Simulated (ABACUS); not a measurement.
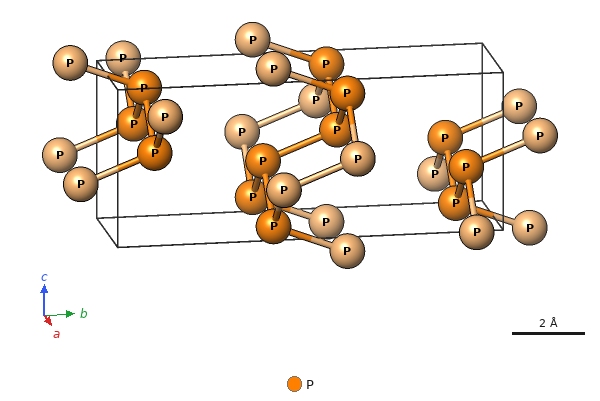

Figure 1. The structure as given in the input (ball-and-stick view of the cell 2 times as large as that of the calculation, set on its symmetry axes, seen slightly off an axis; neighbours outside the cell are drawn fainter). Near neighbours in the crystal (not all of them lie inside the picture): P has 3 P at 2.20 to 2.25 Å.

Run report: P, band-structure run

P (Cmce, 4 atoms in the cell), computed with Kohn-Sham DFT of a periodic cell, PBE, PseudoDojo NC SR 0.4.1 PBE standard, no spin polarisation (ABACUS 3.10.1).

The structure derives from a Materials Project entry. It belongs to a series of runs on one base structure; here: bands on the converged density.

### Input file
```
INPUT_PARAMETERS
suffix              P
calculation         nscf
basis_type          lcao
pseudo_dir          ./
orbital_dir         ./
symmetry            -1
dft_functional      pbe
ecutwfc             100.0
pseudo_rcut         10
nspin               1
nbands              20
ks_solver           genelpa
smearing_method     fd
smearing_sigma      0.00367493
scf_thr             1e-07
scf_nmax            100
mixing_type         broyden
mixing_beta         0.7
init_chg            file
out_band            1
```

### File STRU
```
ATOMIC_SPECIES
P 30.9738 P.upf

NUMERICAL_ORBITAL
P_confined-atom_7au_3s3p2d1f.orb

LATTICE_CONSTANT
1.8897261246

LATTICE_VECTORS
1.6477431241 -5.4650377251 0.0000000000
1.6477431241 5.4650377251 0.0000000000
0.0000000000 0.0000000000 4.5436355900

ATOMIC_POSITIONS
Cartesian

P
0.0
4
1.6477431241 -4.4173149036 2.6753615623 1 1 1
1.6477431241 4.4173149036 1.8682740277 1 1 1
1.6477431241 -1.0477228215 0.4035437673 1 1 1
1.6477431241 1.0477228215 4.1400918227 1 1 1
```

### File KPT
```
K_POINTS
14
Line
0.00000000 0.00000000 0.00000000 10 // G
0.27272651 0.27272651 0.00000000 10 // X
0.00000000 0.50000000 0.00000000 10 // S
0.00000000 0.50000000 0.50000000 10 // R
0.27272651 0.27272651 0.50000000 10 // A
0.00000000 0.00000000 0.50000000 10 // Z
0.00000000 0.00000000 0.00000000 10 // G
-0.50000000 0.50000000 0.00000000 10 // Y
-0.27272651 0.72727349 0.00000000 10 // X1
-0.27272651 0.72727349 0.50000000 10 // A1
-0.50000000 0.50000000 0.50000000 10 // T
-0.50000000 0.50000000 0.00000000 1 // Y
0.00000000 0.00000000 0.50000000 10 // Z
-0.50000000 0.50000000 0.50000000 1 // T
```

Launch command:
```bash
OMP_NUM_THREADS=1 mpirun -np 4 abacus > log
```

### The program's output
```
ABACUS v3.10.1

               Atomic-orbital Based Ab-initio Computation at UStc

 ------------------------------------------------------------------------------------

 READING GENERAL INFORMATION
                           global_out_dir = OUT.P/
                           global_in_card = INPUT
                               pseudo_dir = ./
                              orbital_dir = ./
                                    DSIZE = 4
                                    GSIZE = 1

 READING UNITCELL INFORMATION
                                    ntype = 1
                  lattice constant (Bohr) = 1.88973
              lattice constant (Angstrom) = 1

 READING ATOM TYPE 1
                               atom label = P
                      L=0, number of zeta = 3
                      L=1, number of zeta = 3
                      L=2, number of zeta = 2
                      L=3, number of zeta = 1
             number of atom for this type = 4

                        TOTAL ATOM NUMBER = 4
CARTESIAN COORDINATES ( UNIT =       1.889726124600 Bohr ).
    atom                   x                   y                   z     mag                  vx                  vy                  vz
tauc_P1            1.6477431241       -4.4173149036        2.6753615623  0.0000        0.0000000000        0.0000000000        0.0000000000
tauc_P2            1.6477431241        4.4173149036        1.8682740277  0.0000        0.0000000000        0.0000000000        0.0000000000
tauc_P3            1.6477431241       -1.0477228215        0.4035437673  0.0000        0.0000000000        0.0000000000        0.0000000000
tauc_P4            1.6477431241        1.0477228215        4.1400918227  0.0000        0.0000000000        0.0000000000        0.0000000000

                          Volume (Bohr^3) = 552.221
                             Volume (A^3) = 81.8306

 Lattice vectors: (Cartesian coordinate: in unit of a_0)
             +1.64774            -5.46504                  +0
             +1.64774            +5.46504                  +0
                   +0                  +0            +4.54364
 Reciprocal vectors: (Cartesian coordinate: in unit of 2 pi/a_0)
            +0.303445          -0.0914907                  +0
            +0.303445          +0.0914907                  -0
                   -0                  -0           +0.220088
 The esolver type has been set to : ksdft_lcao

                PAO radial cut off (Bohr) = 10

 Read in pseudopotential file is P.upf
                     pseudopotential type = NC
          exchange-correlation functional = PBE
                 nonlocal core correction = 1
                        valence electrons = 5
                                     lmax = 2
                           number of zeta = 2
                     number of projectors = 6
                           L of projector = 0
                           L of projector = 0
                           L of projector = 1
                           L of projector = 1
                           L of projector = 2
                           L of projector = 2
     initial pseudo atomic orbital number = 16

 SETUP THE ELECTRONS NUMBER
             electron number of element P = 5
       total electron number of element P = 20
            AUTOSET number of electrons:  = 20
                           occupied bands = 10
                                   NLOCAL = 116
                                   NBANDS = 20
                                   NBANDS = 20
                                   NLOCAL = 116

 SETUP THE PLANE WAVE BASIS
 energy cutoff for charge/potential (unit:Ry) = 400
            fft grid for charge/potential = [ 72, 72, 60 ]
                        fft grid division = [ 4, 4, 3 ]
        big fft grid for charge/potential = [ 18, 18, 20 ]
                                     nbxx = 1620
                                     nrxx = 77760

 SETUP PLANE WAVES FOR CHARGE/POTENTIAL
                    number of plane waves = 74597
                         number of sticks = 2043

 PARALLEL PW FOR CHARGE/POTENTIAL
     PROC   COLUMNS(POT)             PW
        1            511          18651
        2            510          18648
        3            511          18649
        4            511          18649
 --------------- sum -------------------
        4           2043          74597
                            number of |g| = 6972
                                  max |g| = 36.1802
                                  min |g| = 0.0334822

----------- Double Check Mixing Parameters Begin ------------
mixing_type: broyden
mixing_beta: 0.7
mixing_gg0: 1
mixing_gg0_min: 0.1
mixing_ndim: 8
----------- Double Check Mixing Parameters End ------------

 SETUP K-POINTS
                                    nspin = 1
                                   nkstot = 122
K-POINTS DIRECT COORDINATES
 KPOINTS    DIRECT_X    DIRECT_Y    DIRECT_Z  WEIGHT
       1  0.00000000  0.00000000  0.00000000  1.0000
       2  0.02727265  0.02727265  0.00000000  1.0000
       3  0.05454530  0.05454530  0.00000000  1.0000
       4  0.08181795  0.08181795  0.00000000  1.0000
       5  0.10909060  0.10909060  0.00000000  1.0000
       6  0.13636325  0.13636325  0.00000000  1.0000
       7  0.16363591  0.16363591  0.00000000  1.0000
       8  0.19090856  0.19090856  0.00000000  1.0000
       9  0.21818121  0.21818121  0.00000000  1.0000
      10  0.24545386  0.24545386  0.00000000  1.0000
      11  0.27272651  0.27272651  0.00000000  1.0000
      12  0.24545386  0.29545386  0.00000000  1.0000
      13  0.21818121  0.31818121  0.00000000  1.0000
      14  0.19090856  0.34090856  0.00000000  1.0000
      15  0.16363591  0.36363591  0.00000000  1.0000
      16  0.13636325  0.38636326  0.00000000  1.0000
      17  0.10909060  0.40909060  0.00000000  1.0000
      18  0.08181795  0.43181795  0.00000000  1.0000
      19  0.05454530  0.45454530  0.00000000  1.0000
      20  0.02727265  0.47727265  0.00000000  1.0000
      21  0.00000000  0.50000000  0.00000000  1.0000
      22  0.00000000  0.50000000  0.05000000  1.0000
      23  0.00000000  0.50000000  0.10000000  1.0000
      24  0.00000000  0.50000000  0.15000000  1.0000
      25  0.00000000  0.50000000  0.20000000  1.0000
      26  0.00000000  0.50000000  0.25000000  1.0000
      27  0.00000000  0.50000000  0.30000000  1.0000
      28  0.00000000  0.50000000  0.35000000  1.0000
      29  0.00000000  0.50000000  0.40000000  1.0000
      30  0.00000000  0.50000000  0.45000000  1.0000
[... 92 further k points ...]

           k-point number in this process = 122
       minimum distributed K point number = 122

[... K-POINTS CARTESIAN COORDINATES: 122 rows ...]

[... K-POINTS DIRECT COORDINATES: 122 rows ...]

 SETUP PLANE WAVES FOR WAVE FUNCTIONS
     energy cutoff for wavefunc (unit:Ry) = 100
              fft grid for wave functions = [ 72, 72, 60 ]
                    number of plane waves = 11313
                         number of sticks = 581

 PARALLEL PW FOR WAVE FUNCTIONS
     PROC   COLUMNS(POT)             PW
        1            145           2827
        2            145           2827
        3            145           2827
        4            146           2832
 --------------- sum -------------------
        4            581          11313

 SET NONLOCAL PSEUDOPOTENTIAL PROJECTORS
 max number of nonlocal projetors among all species is 6

 -------------------------------------------
 NONSELF-CONSISTENT
 -------------------------------------------

 SETUP SEARCHING RADIUS FOR PROGRAM TO SEARCH ADJACENT ATOMS
                  longest orb rcut (Bohr) = 7
   longest nonlocal projector rcut (Bohr) = 1.74
                     search radius (Bohr) = 17.5
              searching radius is (Bohr)) = 17.5
         searching radius unit is (Bohr)) = 1.89
                         PeriodicBoundary = 1
                        Radius(unit:lat0) = 9.25
                                   glayer = [ 4, 4, 4 ]
                             glayer_minus = [ 3, 3, 3 ]

Find the coordinate range of the input atom(unit:lat0).
                                  min_tau = [ -8.24, -37.2, -13.2 ]
                                  max_tau = [ 11.5, 37.2, 17.8 ]
                                BoxNumber = [ 7, 7, 7 ]

 SETUP EXTENDED REAL SPACE GRID FOR GRID INTEGRATION
                          real space grid = [ 72, 72, 60 ]
                 big cell numbers in grid = [ 18, 18, 20 ]
             meshcell numbers in big cell = [ 4, 4, 3 ]
                        extended fft grid = [ 22, 22, 17 ]
                dimension of extened grid = [ 63, 63, 55 ]
                            UnitCellTotal = 75
              Atom number in sub-FFT-grid = 4
    Local orbitals number in sub-FFT-grid = 116
                                ParaV.nnr = 81578
                                 init_chg = file
 try to read charge from file
 Read in the charge density: OUT.P//P-CHARGE-DENSITY.restart

 LCAO ALGORITHM --------------- ION=   1  ELEC=   1--------------------------------
[... levels at 122 k points of this process ...]

 Density error is 0.00000000000
----------------------------------------------------------
     Energy           Rydberg                 eV
----------------------------------------------------------
 E_KohnSham     -55.3106444560       -752.5399246535
 E_KS(sigma->0) -55.3104888259       -752.5378071982
 E_Harris       -55.3106444560       -752.5399246535
 E_band         0.0637604344         0.8675052148
 E_one_elec     3.2471501849         44.1797447759
 E_Hartree      7.3078924404         99.4289775600
 E_xc           -16.3869780498       -222.9562744782
 E_Ewald        -49.4783977713       -673.1881376006
 E_entropy(-TS) -0.0003112601        -0.0042349106
 E_descf        0.0000000000         0.0000000000
 E_exx          0.0000000000         0.0000000000
 E_Fermi        0.5082591713         6.9152207903
----------------------------------------------------------

 charge density convergence is achieved
 final etot is -752.53992465 eV
 EFERMI = 6.9152207903 eV

 STATE ENERGY(eV) AND OCCUPATIONS    NSPIN == 1
 1/122 kpoint (Cartesian) = 0.0000 0.0000 0.0000 (2332 pws)
       1       -8.99693      0.0163934
       2       -6.26654      0.0163934
       3       -2.97762      0.0163934
       4      0.0574760      0.0163934
       5        1.89120      0.0163934
       6        1.95623      0.0163934
       7        2.75355      0.0163934
       8        4.06872      0.0163934
       9        4.24321      0.0163934
      10        5.64133      0.0163934
      11        7.40251    9.59607e-07
      12        7.83502    1.68039e-10
      13        8.71149    4.09727e-18
      14        9.64480    3.20497e-26
      15        12.2107    1.65479e-48
      16        13.0668    6.06889e-56
      17        13.7267    1.12523e-61
      18        14.2118    6.87897e-66
      19        14.4436    6.66295e-68
      20        14.9892    1.21690e-72

 2/122 kpoint (Cartesian) = 0.016552 0.0000 0.0000 (2326 pws)
       1       -8.96263      0.0163934
       2       -6.22958      0.0163934
       3       -2.99104      0.0163934
       4      0.0867379      0.0163934
       5        1.83869      0.0163934
       6        1.98638      0.0163934
       7        2.52799      0.0163934
       8        4.03607      0.0163934
       9        4.08273      0.0163934
      10        5.66589      0.0163934
      11        7.43672    4.84118e-07
      12        8.14234    3.59817e-13
      13        9.03103    6.87050e-21
      14        9.44441    1.76350e-24
      15        11.9725    1.93825e-46
      16        12.6104    5.57863e-52
      17        13.8506    9.43254e-63
      18        13.8709    6.28626e-63
      19        14.3254    7.09232e-67
      20        15.0492    3.66047e-73

 3/122 kpoint (Cartesian) = 0.033103 0.0000 0.0000 (2330 pws)
       1       -8.85847      0.0163934
       2       -6.11874      0.0163934
       3       -3.04125      0.0163934
       4       0.173625      0.0163934
       5        1.62734      0.0163934
       6        2.00882      0.0163934
       7        2.07597      0.0163934
       8        3.63167      0.0163934
       9        4.12082      0.0163934
      10        5.69774      0.0163934
      11        7.53914    6.24298e-08
      12        8.95113    3.39622e-20
      13        8.95597    3.08277e-20
      14        9.79478    1.59623e-27
      15        11.4048    1.65319e-41
      16        11.7611    1.32911e-44
      17        12.9226    1.08377e-54
      18        14.1697    1.59486e-65
      19        14.5591    6.61625e-69
      20        14.8973    7.64700e-72

 4/122 kpoint (Cartesian) = 0.049655 0.0000 0.0000 (2337 pws)
       1       -8.68326      0.0163934
       2       -5.93422      0.0163934
       3       -3.15756      0.0163934
       4       0.314911      0.0163934
       5        1.15520      0.0163934
       6        1.44209      0.0163934
       7        2.22217      0.0163934
       8        3.36223      0.0163934
       9        4.16739      0.0163934
      10        5.69693      0.0163934
      11        7.70893    2.09228e-09
      12        8.37213    3.63148e-15
      13        10.0520    9.30374e-30
      14        10.3939    9.98747e-33
      15        10.6999    2.19437e-35
      16        11.1901    1.21277e-39
      17        12.0486    4.23346e-47
      18        14.4391    7.29314e-68
      19        14.6776    6.18429e-70
      20        14.8097    4.40955e-71

 5/122 kpoint (Cartesian) = 0.066206 0.0000 0.0000 (2351 pws)
       1       -8.43756      0.0163934
       2       -5.67645      0.0163934
       3       -3.38086      0.0163934
       4       0.453940      0.0163934
       5       0.503762      0.0163934
       6       0.988607      0.0163934
       7        2.41938      0.0163934
       8        3.31273      0.0163934
       9        4.19014      0.0163934
      10        5.64597      0.0163934
      11        7.84148    1.47666e-10
      12        7.94386    1.90553e-11
      13        9.73680    5.09009e-27
      14        9.96237    5.59070e-29
      15        10.9411    1.76453e-37
      16        11.6648    9.13552e-44
      17        11.7533    1.55391e-44
      18        14.5751    4.80219e-69
      19        14.6261    1.73281e-69
      20        14.6473    1.13452e-69

 6/122 kpoint (Cartesian) = 0.082758 0.0000 0.0000 (2350 pws)
       1       -8.12314      0.0163934
       2       -5.34620      0.0163934
       3       -3.73891      0.0163934
       4      -0.347802      0.0163934
       5       0.727186      0.0163934
       6       0.729068      0.0163934
       7        2.65772      0.0163934
       8        3.39477      0.0163934
       9        4.14511      0.0163934
      10        5.52774      0.0163934
      11        7.47622    2.19719e-07
      12        8.23590    5.53850e-14
      13        8.93284    4.89639e-20
      14        9.25694    7.49437e-23
      15        10.4448    3.61018e-33
      16        11.9653    2.23829e-46
      17        12.8637    3.52153e-54
      18        13.9598    1.06247e-63
      19        14.7126    3.07237e-70
      20        15.2033    1.68033e-74

[... levels at 116 further k points ...]

 --------------------------------------------
 !FINAL_ETOT_IS -752.5399246534696 eV
 --------------------------------------------

 Output bands in file: OUT.P/BANDS_1.dat
```

### Standard output
```
Total thread number: 4,Local thread limit: 256
                              ABACUS v3.10.1

               Atomic-orbital Based Ab-initio Computation at UStc

 UNIFORM GRID DIM        : 72 * 72 * 60
 UNIFORM GRID DIM(BIG)   : 18 * 18 * 20
 ---------------------------------------------------------
 ---------------------------------------------------------
 SPIN    KPOINTS         PROCESSORS  THREADS     NBASE
 1       122             4           4           116
 ---------------------------------------------------------
 Use Systematically Improvable Atomic bases
 ---------------------------------------------------------
 ELEMENT ORBITALS        NBASE       NATOM       XC
 P       3s3p2d1f-7au    29          4
 ---------------------------------------------------------
 Initial plane wave basis and FFT box
 ---------------------------------------------------------
 -------------------------------------------
 NONSELF-CONSISTENT :
 -------------------------------------------
 START CHARGE      : file
 ITER       ETOT/eV          EDIFF/eV         DRHO     TIME/s
 GE1     -7.52539925e+02   0.00000000e+00   0.0000e+00   1.75
```

### Summary

| quantity | value |
| --- | --- |
| outcome | converged |
| space group (tolerance 0.01 Å) | Cmce (64) |
| electrons treated | 20 |
| Fermi energy of the self-consistent step | 6.919 eV |
| gap on the band path | 0.09 eV |
| hardware | 4 threads of AMD EPYC (Zen 3), 16 GiB of memory available, shared host |
| wall time | 4.1 s (CPU time 12 s) |
| peak memory | 0.48 GiB |

### Notes

Points of doubt noted for this run: home made orbitals.
